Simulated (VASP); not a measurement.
# Mo₂N: density of states

Mo₂N, tetragonal, space group I4₁/amd (No. 141), a = 4.200 Å and c = 8.000 Å. Calculated in VASP with the LDA functional and spin–orbit coupling (9 × 9 × 9 k-points). Zero is the Fermi level.

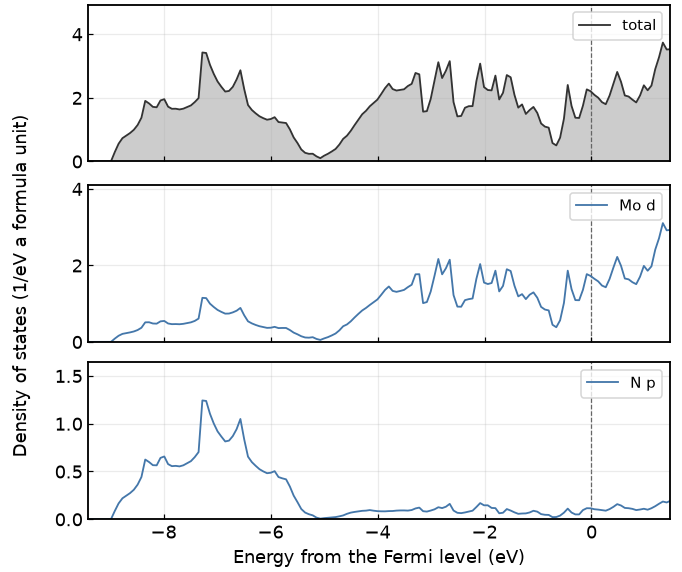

At the Fermi level there are 2.2 states per eV and formula unit; within 0.3 eV of it the states are mostly Mo d (about 80 %). By $\gamma = \pi^2 k_B^2 N(E_F)/3$ this means an electronic heat capacity of 5.2 mJ/(mol K²) times the temperature, before electron–phonon coupling raises it. The filled states reach without a break from zero down to about −8.9 eV and hold 15 electrons a formula unit; taken together they are mainly Mo d (about 50 %). The run's other 18 electrons a formula unit lie deeper. Shares are parts of the total, and like the curves by orbital they count only what lies inside spheres round the atoms.

Measured cost: 6.6 min on 4 MPI ranks of Intel Xeon Platinum 8175M at 2.50GHz (Skylake/Cascade Lake), shared host (VASP, SCF and DOS, LDA, spin-orbit, Mo2N, 6 atoms, k-mesh 9×9×9, cutoff 520 eV).
